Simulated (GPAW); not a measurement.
# PbO: near-edge structure at the O K edge

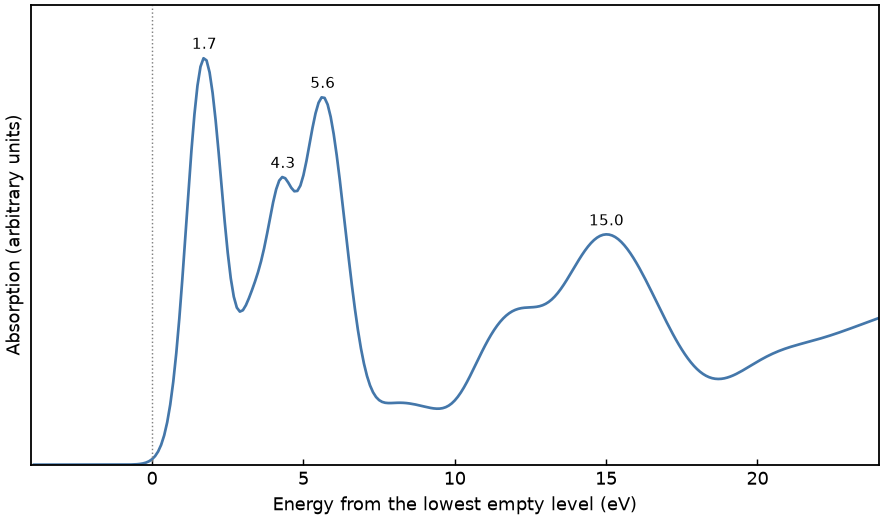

Litharge (PbO), tetragonal, space group P4/nmm (No. 129); a = 3.990 Å and c = 5.010 Å. Nearest to the absorbing atom are four Pb at 2.33 Å and four O at 2.82 Å. The O K edge was computed with LDA in GPAW, from dipole transitions into the empty bands. One of the 8 atoms of the repeated cell carries a full core hole. The lines are broadened by a Gaussian of 0.9 eV full width that widens to 3.5 eV at 25 eV.

The curve peaks 1.7 eV above the lowest empty level; further maxima stand at 4.3 eV, 5.6 eV and 15.0 eV (71 %, 90 % and 57 % of its height). The cell is small for a core hole: its images are 5.6 Å away.

Wall times of the underlying runs (GPAW, LDA, PbO, cutoff 500 eV), all on 4 MPI ranks of Intel Xeon 6975P-C (Granite Rapids), shared host:

| run | atoms | k-mesh | spectrum's k-mesh | empty bands | core hole | wall time |
| --- | --- | --- | --- | --- | --- | --- |
| SCF | 4 | 6×6×5 | – | – | – | 7.2 s |
| core-level spectrum | 8 | 4×4×4 | 5×5×5 | 98 | FCH | 61 s |
